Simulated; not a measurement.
# Atoms in LiTaF₆

LiTaF₆ in the trigonal space group R3̄; a = 5.206 Å and c = 13.621 Å. Cell and atoms were relaxed with r²SCAN.

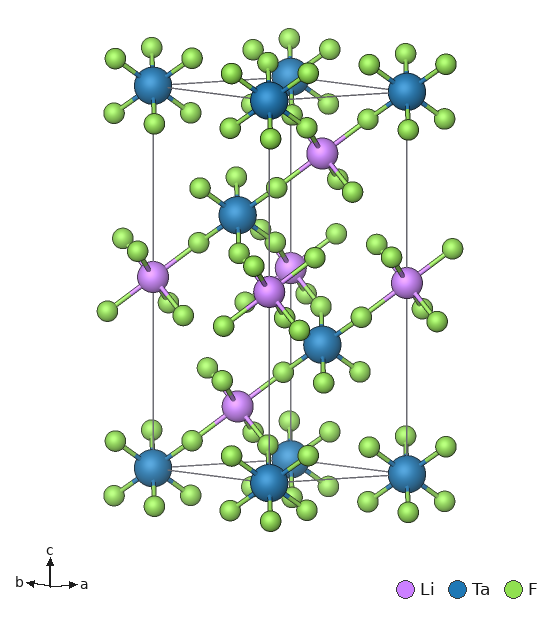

Thin lines mark the conventional cell. Atoms beyond the cell are drawn where they complete the neighbours of those inside.

**By how many F atoms is Li surrounded, and in which shape?** Six F, at the corners of a regular octahedron, 2.01 Å away.

**How many F atoms surround each Ta, and how are they arranged?** Six F, at the corners of a regular octahedron, 1.91 Å away.

**And seen from F: to which atoms is it bound?** To one Li and one Ta.

The run says nothing on whether this crystal structure is the stable one.

Cost of the run (cell relaxation, r2SCAN, LiTaF6, 8 atoms, k-mesh 6×6×6, cutoff 500 eV): 2.3 min of wall time on 1 thread of Arm Neoverse V1, shared host.
